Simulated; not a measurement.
# Where the states of RbScS₂ lie

RbScS₂, trigonal, space group R3̄m (No. 166), with a = 3.830 Å and c = 22.656 Å. Computed with LDA (a plane-wave cutoff of 420 eV and 8 × 8 × 8 k-points); the density of states was taken on 14 × 14 × 14 k-points. Zero is the top of the valence band.

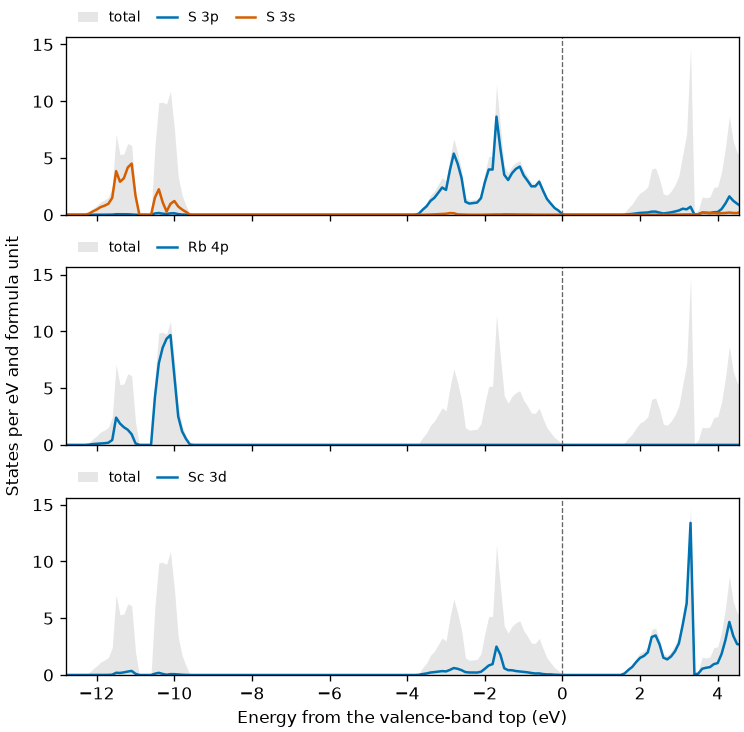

The uppermost 1 eV of the filled states is almost purely S 3p (90 %). A gap of 1.6 eV follows; the lowest empty states (up to 1.5 eV above the edge) are mostly Sc 3d (81 %). Three groups of filled states stand apart in the plot, at least 0.5 eV from each other: 12 electrons per formula unit between −3.7 and 0.0 eV (S 3p leads), 6 electrons per formula unit between −10.5 and −9.7 eV (Rb 4p leads) and 4 electrons per formula unit between −12.2 and −11.0 eV (S 3s leads). The tallest filled peak in the plot stands near −1.7 eV and is mostly S 3p (77 %) with Sc 3d (20 %).

LDA as a rule gives too small a gap.

Measured cost: 8.6 s on 4 threads of Arm Neoverse V2, shared host (SCF, bands and DOS, LDA, RbScS2, 4 atoms, k-mesh 8×8×8, cutoff 420 eV, dense mesh 14×14×14).
